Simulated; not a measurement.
# Vibrational modes of Tl

Tl in the trigonal space group R3̄m; a = 3.446 Å and c = 24.946 Å. The arrows show how the atoms move in three of the vibrations at the zone centre; half a period later all arrows turn round. Modes computed with PBEsol by linear response, at the computed lattice constants.

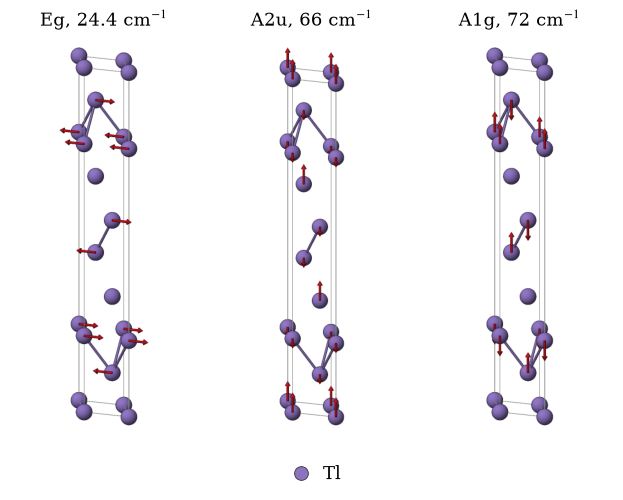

- The Eg mode at 24.4 cm⁻¹ is twofold, so the motion can also point elsewhere.
- The A2u mode at 66 cm⁻¹.
- The A1g mode at 72 cm⁻¹.

The run says nothing on whether this crystal structure is the stable one.

The underlying crystal structure is not the ambient form of Tl, or its cell was measured under non-ambient conditions.

Cost of the run (DFPT phonons, PBEsol, Tl, 3 atoms, k-mesh 18×18×18, cutoff 420 eV): 6.9 min of wall time on 8 threads of Arm Neoverse V2, shared host.
